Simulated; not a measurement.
# HSCl (triplet): trial inputs and their diagnosis at distance Cl1–H2 along a hydrogen transfer = 1.605 Å

2 inputs are run for HSCl (triplet) as typed; the log has to tell whether the result can be used and what must change.

Program: an electronic-structure code, Gaussian basis. Level of theory: the settings change from run to run. These are calculated values, not measurements.

10 further runs of the same task are left out: 1 for a mislabelled method, 9 that didn't finish.

### 1 The geometry

The geometry derives from fragments relaxed apart (PBE0/def2-TZVP) and kept rigid, so it is no stationary point. A hydrogen atom is moved between rigid fragments.

3 atoms, charge 0, spin multiplicity 3.

Atoms are counted from 1 here; the program's logs count them from 0.

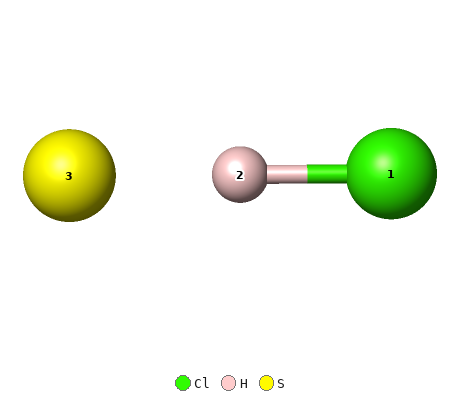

The geometry (chlorine green, hydrogen pink, sulfur yellow); atoms are numbered from 1 in the order of the file.

### 2 Try 1

in.yaml reads:

```yaml
crystal:
  periodic: [false, false, false]
  atoms:
    - {symbol: Cl, position_ang: [0.000000, 0.000000, -1.675000]}
    - {symbol: H, position_ang: [0.000000, 0.000000, -0.070000]}
    - {symbol: S, position_ang: [0.000000, 0.000000, 1.745000]}
basis:
  gaussian: {orbitals: STO-3G}
magnetization: {spin_polarized: false, initial_magnetization: 2}
correlation: {active_space: {window: {electrons: 4, orbitals: 4}, states: [{multiplicity: 3, weights: [1, 1]}], root: 5}}
scf: {lower_state_search: off}
```

On the command line:

```
$ dft run in.yaml --threads 1 --pin off --events-out ev --progress --plain --max-ram 2393MiB
```

Output:

```text
Error: the active space averages no state 5, counted from zero
```

Wall time 0.03 s (1 thread of Intel Xeon Platinum 8375C at 2.90GHz, shared host).

Diagnosis: The run was refused. The root asked for lies beyond the states averaged. To mend it, average more states or name a lower root.

### 3 Try 2

in.yaml reads:

```yaml
crystal:
  periodic: [false, false, false]
  atoms:
    - {symbol: Cl, position_ang: [0.000000, 0.000000, -1.675000]}
    - {symbol: H, position_ang: [0.000000, 0.000000, -0.070000]}
    - {symbol: S, position_ang: [0.000000, 0.000000, 1.745000]}
basis:
  gaussian: {orbitals: def2-mTZVP}
magnetization: {spin_polarized: false, initial_magnetization: 2}
correlation: {active_space: {ras: {orbitals: [6, 2, 29], electrons: 15, max_holes: 2, max_particles: 2}, fixed_orbitals: true}}
scf: {lower_state_search: light}
```

Launched as before.

Output:

```text
Functional definition: HF
  name "HF"
  cite "Fock, Z. Phys. 61, 126 (1930) doi:10.1007/BF01340294"
  parent pbe
  exchange = exact_x
  correlation = 0
414 factors; integrals over basis functions are off by at most 6.9e-4 eV
mean field evaluation 1: about -23333.3660 eV, gradient 1.8e1 eV
mean field evaluation 2: about -23333.3668 eV, gradient 1.8e1 eV
mean field evaluation 4: about -23334.2114 eV, gradient 1.2e1 eV
mean field evaluation 8: about -23334.9388 eV, gradient 5.4e-1 eV
mean field evaluation 16: about -23332.5363 eV, gradient 6.5e0 eV
mean field evaluation 32: about -23332.7324 eV, gradient 1.5e1 eV
mean field evaluation 64: about -23332.7974 eV, gradient 2.0e-1 eV
mean field evaluation 96: about -23332.7908 eV, gradient 3.0e-1 eV
mean field -23334.94051607 eV, -857.5432469748 hartree, gradient 2.2e-6 eV, S^2 2.000000; 13 other end points of the search recorded, 0 dependent functions left out
reference -23334.94051607 eV, -857.5432469748 hartree; 18, 16 occupied and 29, 31 virtual orbitals, 414 factors
Error: 15 electrons in 37 orbitals form no window around the highest filled level of the reference
```

Wall time 1.8 s (1 thread of Intel Xeon Platinum 8375C at 2.90GHz, shared host).

**Diagnosis.** The run stopped with an error. The electron count of the restricted space is wrong. To mend it, count the correlated electrons again.

### 4 Summary

```csv
try,level,ended,cause,time
1,"CASSCF(4,4)/STO-3G",refused,the root asked for lies beyond the states averaged,0.03 s
2,CISD/def2-mTZVP,stopped by an error,the electron count of the restricted space is wrong,1.8 s
```

1 refused, 1 stopped by an error.
